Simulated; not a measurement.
## Geometry relaxation of ZnO (part 1 of 2)

System: ZnO (P6₃mc, 4 atoms in the cell).
Method: DFT LDA, scalar-relativistic, plane waves, PAW, PAW set soft_1, no spin polarisation.

The structure derives from an entry of the Crystallography Open Database.

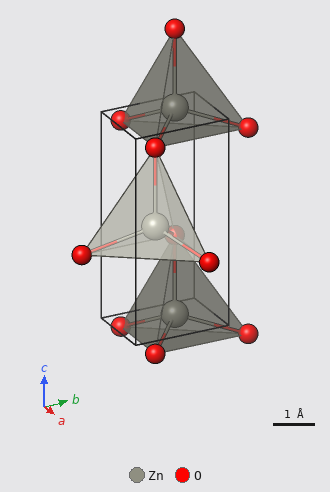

**Figure 1.** The starting structure (polyhedral view of the cell of the calculation, seen slightly off an axis; polyhedra are completed across the faces of the cell).

## Input file
```yaml
crystal:
  lattice:
    - [3.2493987239, 0.0, 0.0]
    - [-1.6246993619, 2.8140618419, 0.0]
    - [0.0, 0.0, 5.2038]
  atoms:
    - { symbol: Zn, position: [0.3333333333, 0.6666666667, 0.0] }
    - { symbol: Zn, position: [0.6666666667, 0.3333333333, 0.5] }
    - { symbol: O, position: [0.3333333333, 0.6666666667, 0.3821] }
    - { symbol: O, position: [0.6666666667, 0.3333333333, 0.8821] }
basis:
  ecutwfc: 520.0
kpoints:
  mp_grid: { grid: [9, 9, 6] }
hamiltonian:
  xc: lda
  pseudopotentials: { kind: paw, paw: { folder: soft_1 } }
scf:
  occupations: { method: gaussian, width: 0.02 }
output:
  forces: true
  stress: true
  eigenvalues: true
  write_density: true
  write_potential: true
  elf: true
  volumetric_format: npy
relax:
  adjacent_minimum: "off"
  f_tol: 0.005
  max_steps: 80
  cell: { stress_tol: 0.05 }
```

Run on 2 threads of Arm Neoverse N1, 98 GiB of memory available, shared host.

Launched with:
```bash
dft run input.yaml --threads 2 --pin off --max-ram 4096MiB --backend cpu --events-out ev --progress --plain --runs-dir out
```

## The program's output
```
Warning: [file] the record states the generating functional pbe (its physics header spells it `PBE`), which answers neither for hamiltonian.xc's functional nor for the lda family's — results may be inconsistent (PPs are generated against a specific XC)
Warning: [file] the record states the generating functional pbe (its physics header spells it `PBE`), which answers neither for hamiltonian.xc's functional nor for the lda family's — results may be inconsistent (PPs are generated against a specific XC)
Engine: dft, aarch64-unknown-linux-gnu
Pseudopotentials: kind: paw
Pseudopotential: Zn, paw, valence charge 12, recommended cutoff 420 eV (normal), [file]
Pseudopotential: O, paw, valence charge 6, recommended cutoff 420 eV (normal), [file]
Functional definition: SPW92
  exchange = slater_x
  correlation = pw_c
Crystal: 4 atoms, lattice volume = 47.584 Å³
Basis set: ecut = 520 eV, 1279 PW (Γ)
Bands: 22, of which v1, the nominal top of the filled ones, is band 18 counted from 1 (17 counted from 0)
Symmetry: 12 space group operations
Space group: P63mc (ITA 186), of the structure as read, at distance tolerance 3.6e-5 Å
k-points: 48 of 486 (time reversal used)
Non-local potential: Zn, projectors of the file, l = 0: 2, l = 1: 2, l = 2: 3, l = 3: 1
Non-local potential: O, projectors of the file, l = 0: 2, l = 1: 2, l = 2: 1
PAW form: soft (Blöchl's): semilocal exchange-correlation on the pseudo side does not see the compensation charge
PAW frozen core: Zn, regenerated for the run's functional, and the local potential with it (the file was generated under x = pbe(κ = 0.804, μ = 0.2195149727645171), c = pbe(β = 0.06672455060314922))
PAW frozen core: O, regenerated for the run's functional, and the local potential with it (the file was generated under x = pbe(κ = 0.804, μ = 0.2195149727645171), c = pbe(β = 0.06672455060314922))
PAW one-centre angular grid: Zn, 590 points (default); XC on 64 Gauss nodes
PAW one-centre angular grid: O, 110 points (default); XC on 64 Gauss nodes
Initial density: superposition of atomic densities (chi_scale 0.1, normalization cell, long waves kept (reshape's long-wave potential 0.00 eV rms))
Initial wavefunctions: pseudopotential atomic-orbital guess
Functional: x = slater, c = lda
SCF iter   1: F=—  HF=-7604.907291 eV  |F-HF|=—  |Δ(HF+E_count)|=         —  Δρ=1.10e-1  dr2=3.12e0  ethr=3.10e-3  ⟨swp⟩=6.0  Hψ=5419  notcnv=0
preconditioner: auto → Resta (q_TF=auto, 2.604 Å⁻¹)  ε∞=6.5  [insulator: Δε(μ)=1.130 eV  Ē_g=13.803 eV  σ=0.020 eV  W_gap=1.00  n_scr=22 (ndim 8)  ℏωp=32.3 eV  f_vac=0.000  D(μ)=0.00/eV (n_scr^D=0)  ε∞_Penn≈6.5]
SCF iter   2: F=—  HF=-7604.045778 eV  |F-HF|=—  |Δ(HF+E_count)|=   8.62e-1  Δρ=2.31e-2  dr2=1.86e-1  ethr=3.10e-3  ⟨swp⟩=2.9  Hψ=2499  notcnv=0
SCF iter   3: F=—  HF=-7603.925494 eV  |F-HF|=—  |Δ(HF+E_count)|=   1.20e-1  Δρ=1.70e-2  dr2=1.21e-1  ethr=5.15e-4  ⟨swp⟩=2.0  Hψ=2400  notcnv=0
SCF iter   4: F=—  HF=-7603.911932 eV  |F-HF|=—  |Δ(HF+E_count)|=   1.36e-2  Δρ=8.00e-3  dr2=1.68e-2  ethr=3.37e-4  ⟨swp⟩=2.1  Hψ=2024  notcnv=0
SCF iter   5: F=—  HF=-7603.920674 eV  |F-HF|=—  |Δ(HF+E_count)|=   8.74e-3  Δρ=2.12e-3  dr2=2.61e-3  ethr=4.67e-5  ⟨swp⟩=2.0  Hψ=2401  notcnv=0
SCF iter   6: F=—  HF=-7603.920387 eV  |F-HF|=—  |Δ(HF+E_count)|=   2.87e-4  Δρ=8.49e-4  dr2=2.32e-4  ethr=7.25e-6  ⟨swp⟩=2.9  Hψ=2092  notcnv=0
SCF iter   7: F=—  HF=-7603.920417 eV  |F-HF|=—  |Δ(HF+E_count)|=   3.05e-5  Δρ=1.56e-4  dr2=6.11e-6  ethr=6.45e-7  ⟨swp⟩=2.7  Hψ=1970  notcnv=0
SCF iter   8: F=—  HF=-7603.920417 eV  |F-HF|=—  |Δ(HF+E_count)|=   2.10e-7  Δρ=1.98e-5  dr2=2.36e-7  ethr=1.70e-8  ⟨swp⟩=2.0  Hψ=1712  notcnv=0
SCF iter   9: F=-7603.920417 eV  HF=-7603.920417 eV  |F-HF|=1.77e-10  |Δ(HF+E_count)|=   7.27e-8  Δρ=2.87e-6  dr2=4.50e-9  ethr=2.78e-10  ⟨swp⟩=9.3  Hψ=7907  notcnv=0
SCF 1 converged in 9 iterations: F = -7603.920417 eV  dr2 = 4.50e-9
  greatest PAW one-centre occupation: 0.987 electrons in one spin orbital (limit 2), on the Zn atom at site 1 (counted from 0), in its partial waves of l = 2
relax step   1: F+E_penalty+E_count = -7603.92041733 eV  Δ(F+E_penalty+E_count) = +0.000e0 eV  max|allowed force component| = 3.977e-2 eV/Å  Δτ_max = 0.0000 Å  P = -7.044 GPa  Ω = 47.584 Å³  (9 SCF iters, dr2 threshold 1.00e-7 eV, accepted)
Crystal: 4 atoms, lattice volume = 46.400 Å³
Basis set: ecut = 520 eV, 1237 PW (Γ)
Initial density: handed on by an earlier stage of this run
Initial wavefunctions: those handed on with the density
iter 1 solved again at ethr=8.48e-6 eV; its pass at ethr=3.10e-3 eV (dr2=3.05e-3 eV) is discarded
SCF iter   1: F=—  HF=-7603.961549 eV  |F-HF|=—  |Δ(HF+E_count)|=         —  Δρ=2.80e-3  dr2=2.89e-3  ethr=8.48e-6  ⟨swp⟩=2.1  Hψ=6612  notcnv=0
preconditioner: auto → Resta (q_TF=auto, 2.615 Å⁻¹)  ε∞=7.6  [insulator: Δε(μ)=0.797 eV  Ē_g=12.761 eV  σ=0.020 eV  W_gap=1.00  n_scr=22 (ndim 8)  ℏωp=32.7 eV  f_vac=0.026  D(μ)=0.00/eV (n_scr^D=0)  ε∞_Penn≈7.6]
SCF iter   2: F=—  HF=-7603.960788 eV  |F-HF|=—  |Δ(HF+E_count)|=   7.61e-4  Δρ=7.47e-4  dr2=2.37e-4  ethr=8.03e-6  ⟨swp⟩=2.0  Hψ=2013  notcnv=0
SCF iter   3: F=—  HF=-7603.960719 eV  |F-HF|=—  |Δ(HF+E_count)|=   6.96e-5  Δρ=4.68e-4  dr2=1.28e-4  ethr=6.58e-7  ⟨swp⟩=3.0  Hψ=1992  notcnv=0
SCF iter   4: F=—  HF=-7603.960697 eV  |F-HF|=—  |Δ(HF+E_count)|=   2.20e-5  Δρ=3.59e-4  dr2=3.11e-5  ethr=3.55e-7  ⟨swp⟩=2.1  Hψ=1801  notcnv=0
SCF iter   5: F=—  HF=-7603.960692 eV  |F-HF|=—  |Δ(HF+E_count)|=   4.90e-6  Δρ=1.15e-4  dr2=3.36e-6  ethr=8.64e-8  ⟨swp⟩=2.0  Hψ=1814  notcnv=0
SCF iter   6: F=-7603.960693 eV  HF=-7603.960693 eV  |F-HF|=9.30e-8  |Δ(HF+E_count)|=   1.04e-6  Δρ=1.94e-5  dr2=1.01e-7  ethr=1.11e-9  ⟨swp⟩=8.4  Hψ=8460  notcnv=0
SCF 2 converged in 6 iterations: F = -7603.960693 eV  dr2 = 1.01e-7
  greatest PAW one-centre occupation: 0.987 electrons in one spin orbital (limit 2), on the Zn atom at site 0 (counted from 0), in its partial waves of l = 2
relax step   2: F+E_penalty+E_count = -7603.96069300 eV  Δ(F+E_penalty+E_count) = -4.028e-2 eV  max|allowed force component| = 3.830e-2 eV/Å  Δτ_max = 0.0015 Å  P = -3.581 GPa  Ω = 46.400 Å³  energy of the carried Pulay correction = +3.061e-4 eV  (6 SCF iters, dr2 threshold 4.00e-7 eV, accepted)
Crystal: 4 atoms, lattice volume = 45.230 Å³
Basis set: ecut = 520 eV, 1213 PW (Γ)
iter 1 solved again at ethr=9.43e-6 eV; its pass at ethr=3.10e-3 eV (dr2=3.39e-3 eV) is discarded
SCF iter   1: F=—  HF=-7603.974593 eV  |F-HF|=—  |Δ(HF+E_count)|=         —  Δρ=3.04e-3  dr2=3.22e-3  ethr=9.43e-6  ⟨swp⟩=2.1  Hψ=6665  notcnv=0
preconditioner: auto → Resta (q_TF=auto, 2.626 Å⁻¹)  ε∞=7.5  [insulator: Δε(μ)=0.834 eV  Ē_g=12.946 eV  σ=0.020 eV  W_gap=1.00  n_scr=22 (ndim 8)  ℏωp=33.1 eV  f_vac=0.023  D(μ)=0.00/eV (n_scr^D=0)  ε∞_Penn≈7.5]
SCF iter   2: F=—  HF=-7603.973738 eV  |F-HF|=—  |Δ(HF+E_count)|=   8.55e-4  Δρ=8.22e-4  dr2=2.57e-4  ethr=8.95e-6  ⟨swp⟩=2.0  Hψ=2005  notcnv=0
SCF iter   3: F=—  HF=-7603.973664 eV  |F-HF|=—  |Δ(HF+E_count)|=   7.44e-5  Δρ=5.04e-4  dr2=1.33e-4  ethr=7.13e-7  ⟨swp⟩=3.0  Hψ=1968  notcnv=0
SCF iter   4: F=—  HF=-7603.973641 eV  |F-HF|=—  |Δ(HF+E_count)|=   2.25e-5  Δρ=3.74e-4  dr2=3.23e-5  ethr=3.68e-7  ⟨swp⟩=2.0  Hψ=1798  notcnv=0
SCF iter   5: F=—  HF=-7603.973635 eV  |F-HF|=—  |Δ(HF+E_count)|=   6.11e-6  Δρ=1.17e-4  dr2=3.41e-6  ethr=8.97e-8  ⟨swp⟩=2.0  Hψ=1815  notcnv=0
SCF iter   6: F=-7603.973636 eV  HF=-7603.973636 eV  |F-HF|=8.62e-8  |Δ(HF+E_count)|=   1.15e-6  Δρ=2.00e-5  dr2=9.39e-8  ethr=1.11e-9  ⟨swp⟩=8.5  Hψ=8783  notcnv=0
SCF 3 converged in 6 iterations: F = -7603.973636 eV  dr2 = 9.39e-8
relax step   3: F+E_penalty+E_count = -7603.97363635 eV  Δ(F+E_penalty+E_count) = -1.294e-2 eV  max|allowed force component| = 3.315e-2 eV/Å  Δτ_max = 0.0030 Å  P = +0.358 GPa  Ω = 45.230 Å³  energy of the carried Pulay correction = +6.163e-4 eV  (6 SCF iters, dr2 threshold 4.00e-7 eV, accepted)
Crystal: 4 atoms, lattice volume = 45.253 Å³
iter 1 solved again at ethr=9.94e-8 eV; its pass at ethr=3.10e-3 eV (dr2=3.58e-5 eV) is discarded
SCF iter   1: F=—  HF=-7603.973902 eV  |F-HF|=—  |Δ(HF+E_count)|=         —  Δρ=4.53e-4  dr2=3.65e-5  ethr=9.94e-8  ⟨swp⟩=2.9  Hψ=5892  notcnv=0
preconditioner: auto → Resta (q_TF=auto, 2.626 Å⁻¹)  ε∞=7.6  [insulator: Δε(μ)=0.801 eV  Ē_g=12.918 eV  σ=0.020 eV  W_gap=1.00  n_scr=22 (ndim 8)  ℏωp=33.1 eV  f_vac=0.025  D(μ)=0.00/eV (n_scr^D=0)  ε∞_Penn≈7.6]
SCF iter   2: F=—  HF=-7603.973889 eV  |F-HF|=—  |Δ(HF+E_count)|=   1.30e-5  Δρ=2.40e-4  dr2=1.07e-5  ethr=9.94e-8  ⟨swp⟩=1.1  Hψ=1098  notcnv=0
SCF iter   3: F=—  HF=-7603.973885 eV  |F-HF|=—  |Δ(HF+E_count)|=   4.37e-6  Δρ=5.96e-5  dr2=8.89e-7  ethr=2.96e-8  ⟨swp⟩=2.0  Hψ=1760  notcnv=0
SCF iter   4: F=-7603.973884 eV  HF=-7603.973885 eV  |F-HF|=5.32e-8  |Δ(HF+E_count)|=   4.18e-7  Δρ=1.70e-5  dr2=8.25e-8  ethr=9.68e-10  ⟨swp⟩=10.2  Hψ=9785  notcnv=0
SCF 4 converged in 4 iterations: F = -7603.973884 eV  dr2 = 8.25e-8
relax step   4: F+E_penalty+E_count = -7603.97388449 eV  Δ(F+E_penalty+E_count) = -2.481e-4 eV  max|allowed force component| = 1.212e-2 eV/Å  Δτ_max = 0.0022 Å  P = +0.272 GPa  Ω = 45.253 Å³  energy of the carried Pulay correction = +6.100e-4 eV  (4 SCF iters, dr2 threshold 3.48e-7 eV, accepted)
Crystal: 4 atoms, lattice volume = 45.334 Å³
iter 1 solved again at ethr=2.13e-7 eV; its pass at ethr=3.10e-3 eV (dr2=7.66e-5 eV) is discarded
SCF iter   1: F=—  HF=-7603.974069 eV  |F-HF|=—  |Δ(HF+E_count)|=         —  Δρ=6.46e-4  dr2=8.07e-5  ethr=2.13e-7  ⟨swp⟩=3.1  Hψ=6409  notcnv=0
preconditioner: auto → Resta (q_TF=auto, 2.625 Å⁻¹)  ε∞=7.6  [insulator: Δε(μ)=0.794 eV  Ē_g=12.906 eV  σ=0.020 eV  W_gap=1.00  n_scr=22 (ndim 8)  ℏωp=33.1 eV  f_vac=0.026  D(μ)=0.00/eV (n_scr^D=0)  ε∞_Penn≈7.6]
SCF iter   2: F=—  HF=-7603.974044 eV  |F-HF|=—  |Δ(HF+E_count)|=   2.43e-5  Δρ=3.31e-4  dr2=2.07e-5  ethr=2.13e-7  ⟨swp⟩=2.0  Hψ=1845  notcnv=0
SCF iter   3: F=—  HF=-7603.974037 eV  |F-HF|=—  |Δ(HF+E_count)|=   6.93e-6  Δρ=9.59e-5  dr2=2.84e-6  ethr=5.76e-8  ⟨swp⟩=2.6  Hψ=1926  notcnv=0
SCF iter   4: F=—  HF=-7603.974037 eV  |F-HF|=—  |Δ(HF+E_count)|=   8.52e-7  Δρ=3.57e-5  dr2=3.65e-7  ethr=7.90e-9  ⟨swp⟩=2.0  Hψ=1823  notcnv=0
SCF iter   5: F=-7603.974036 eV  HF=-7603.974037 eV  |F-HF|=6.38e-8  |Δ(HF+E_count)|=   2.38e-8  Δρ=1.51e-5  dr2=1.00e-7  ethr=9.61e-10  ⟨swp⟩=9.8  Hψ=9213  notcnv=0
SCF 5 converged in 5 iterations: F = -7603.974036 eV  dr2 = 1.00e-7
relax step   5: F+E_penalty+E_count = -7603.97403646 eV  Δ(F+E_penalty+E_count) = -1.520e-4 eV  max|allowed force component| = 6.533e-5 eV/Å  Δτ_max = 0.0029 Å  P = -0.016 GPa  Ω = 45.334 Å³  energy of the carried Pulay correction = +5.885e-4 eV  (5 SCF iters, dr2 threshold 3.46e-7 eV, accepted)
Initial wavefunctions: pseudopotential atomic-orbital guess (no wavefunctions were taken with the density)
iter 1 solved again at ethr=3.52e-7 eV; its pass at ethr=3.10e-3 eV (dr2=1.27e-4 eV) is discarded
SCF iter   1: F=—  HF=-7603.973439 eV  |F-HF|=—  |Δ(HF+E_count)|=         —  Δρ=3.96e-5  dr2=1.67e-7  ethr=3.52e-7  ⟨swp⟩=3.0  Hψ=8424  notcnv=0
preconditioner: auto → Resta (q_TF=auto, 2.625 Å⁻¹)  ε∞=7.6  [insulator: Δε(μ)=0.796 eV  Ē_g=12.907 eV  σ=0.020 eV  W_gap=1.00  n_scr=22 (ndim 8)  ℏωp=33.1 eV  f_vac=0.026  D(μ)=0.00/eV (n_scr^D=0)  ε∞_Penn≈7.6]
SCF iter   2: F=—  HF=-7603.973439 eV  |F-HF|=—  |Δ(HF+E_count)|=   1.25e-8  Δρ=3.44e-5  dr2=2.05e-7  ethr=4.64e-10  ⟨swp⟩=2.9  Hψ=2256  notcnv=0
SCF iter   3: F=—  HF=-7603.973439 eV  |F-HF|=—  |Δ(HF+E_count)|=   4.50e-9  Δρ=1.14e-5  dr2=2.23e-8  ethr=4.64e-10  ⟨swp⟩=2.0  Hψ=1732  notcnv=0
SCF iter   4: F=—  HF=-7603.973439 eV  |F-HF|=—  |Δ(HF+E_count)|=   5.19e-9  Δρ=3.29e-6  dr2=3.28e-9  ethr=6.20e-11  ⟨swp⟩=2.2  Hψ=1656  notcnv=0
SCF iter   5: F=—  HF=-7603.973439 eV  |F-HF|=—  |Δ(HF+E_count)|=   1.72e-9  Δρ=2.60e-6  dr2=2.25e-9  ethr=9.12e-12  ⟨swp⟩=2.0  Hψ=1920  notcnv=0
SCF iter   6: F=—  HF=-7603.973439 eV  |F-HF|=—  |Δ(HF+E_count)|=  5.91e-10  Δρ=9.25e-7  dr2=2.82e-10  ethr=6.26e-12  ⟨swp⟩=2.0  Hψ=1778  notcnv=0
SCF iter   7: F=-7603.973439 eV  HF=-7603.973439 eV  |F-HF|=1.64e-11  |Δ(HF+E_count)|=  3.82e-11  Δρ=2.97e-7  dr2=2.50e-11  ethr=1.00e-12  ⟨swp⟩=5.0  Hψ=6015  notcnv=0
SCF 6 converged in 7 iterations: F = -7603.973439 eV  dr2 = 2.50e-11
relax step   6: F+E_penalty+E_count = -7603.97343893 eV  Δ(F+E_penalty+E_count) = +5.975e-4 eV  max|allowed force component| = 1.622e-4 eV/Å  Δτ_max = 0.0000 Å  P = -0.012 GPa  Ω = 45.334 Å³  stress off target by 2.36e-2 GPa  SCF on the basis re-selected at this cell (its energy is not comparable with the rows above)  (7 SCF iters)
```
